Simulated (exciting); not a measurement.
System: Ta.

The calculation's input:

```
<input>
  <title>Ta</title>
  <structure speciespath="./" tshift="false">
    <crystal scale="1.88972612463">
      <basevect>-0.003613520000 2.102308410000 2.086854220000</basevect>
      <basevect>2.091574220000 -0.008195860000 2.091436560000</basevect>
      <basevect>2.114693010000 2.130009550000 -0.031314650000</basevect>
    </crystal>
    <species speciesfile="Ta.xml" rmt="2.3">
      <atom coord="0.000000000000 0.000000000000 0.000000000000"/>
    </species>
  </structure>
  <groundstate do="fromscratch" ngridk="8 8 8" rgkmax="8" gmaxvr="14" lmaxapw="10" lmaxmat="10" lmaxvr="8" stype="Methfessel-Paxton 1" swidth="0.00099958" nempty="40" ValenceRelativity="iora*" epsengy="1e-05" epspot="1e-05" maxscl="60" outputlevel="normal">
    <libxc exchange="XC_LDA_X" correlation="XC_LDA_C_VWN"/>
    <spin spinorb="true"/>
  </groundstate>
  <properties>
    <chargedensityplot>
      <plot3d>
        <box grid="15 15 16">
          <origin coord="0 0 0"/>
          <point coord="1 0 0"/>
          <point coord="0 1 0"/>
          <point coord="0 0 1"/>
        </box>
      </plot3d>
    </chargedensityplot>
    <elfplot>
      <plot3d>
        <box grid="15 15 16">
          <origin coord="0 0 0"/>
          <point coord="1 0 0"/>
          <point coord="0 1 0"/>
          <point coord="0 0 1"/>
        </box>
      </plot3d>
    </elfplot>
    <exccplot>
      <plot3d>
        <box grid="15 15 16">
          <origin coord="0 0 0"/>
          <point coord="1 0 0"/>
          <point coord="0 1 0"/>
          <point coord="0 0 1"/>
        </box>
      </plot3d>
    </exccplot>
  </properties>
</input>
```

Command:

```sh
OMP_NUM_THREADS=1 exciting_smp
```

Below, planes, directions and counts refer to the conventional cell (a = 2.96 Å, b = 2.96 Å, c = 3.00 Å, α = 119.50°, β = 90.00°, γ = 119.69°).

Space group P-1.

Theory: Kohn-Sham DFT of a periodic cell, LDA-VWN, spin-orbit coupling, all-electron LAPW+lo, shipped species files (exciting sodium).

Predict the electron density and electron localisation function between the atoms.

Ta–Ta (2.96 Å): ρ is about 0.28 e/Å³ halfway; the ELF is about 0.25 at the midpoint; no localised pair shows between them.
Ta–Ta (3.00 Å): the density is about 0.26 e/Å³ at the midpoint; the ELF is about 0.30 at the midpoint; no localised pair shows between them.

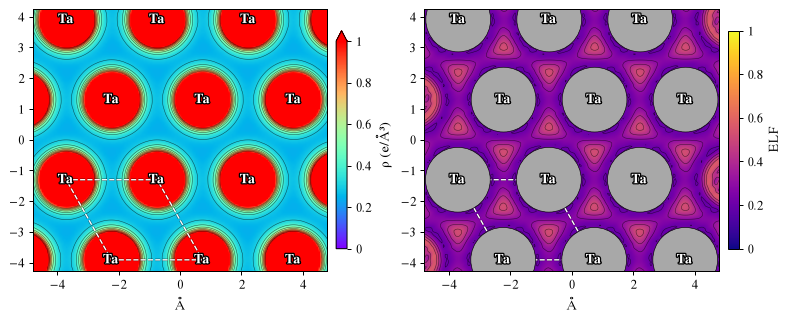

Computed electron density and electron localisation function on the (100) plane of the conventional cell, in this order. Grey discs cover the atomic cores in the ELF map. 

Cost: the exciting run behind this took 14 min (wall time) on one thread of Arm Neoverse V2. The host was shared with other jobs.
